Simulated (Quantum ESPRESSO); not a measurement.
# Surface and inner atoms of Li: density of states

A free-standing slab of Li with (211) faces, 12 atomic layers thick. Calculated in Quantum ESPRESSO with the PBEsol functional (a plane-wave cutoff of 544 eV and 20 × 20 × 1 k-points). Curves are smoothed (Gaussian, σ = 0.15 eV).

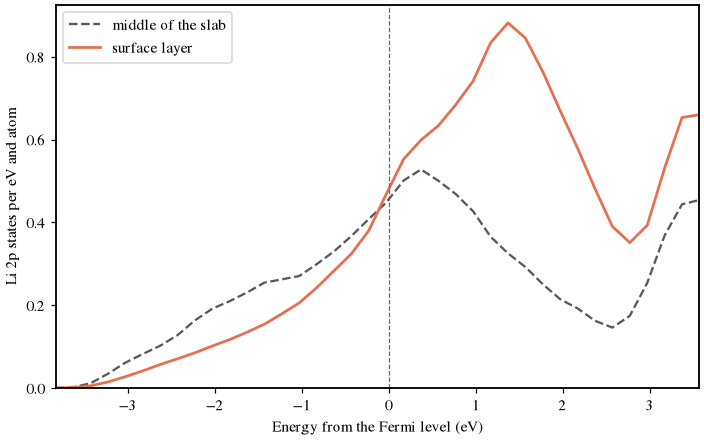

In the range drawn the filled Li 2p states of a surface atom lie at −0.99 eV on average, those of an atom in the middle of the slab at −1.18 eV. At the Fermi level the two are alike to within a tenth.

So thin a slab has no true bulk in its middle.

Measured cost of this study's runs, whether or not they are used above (PBEsol, Li, 12 atoms, k-mesh 20×20×1, cutoff 544.2 eV), all on 4 MPI ranks of Intel Xeon Platinum 8488C (Sapphire Rapids), shared host:

| program | run | wall time |
| --- | --- | --- |
| Quantum ESPRESSO's pw.x | SCF | 15 min |
| Quantum ESPRESSO's projwfc.x | projections | 8.1 s |

Each time is that of one step. Some steps read the files of earlier runs, which need not all be listed here.

[This study's Quantum ESPRESSO runs used version 7.5.]
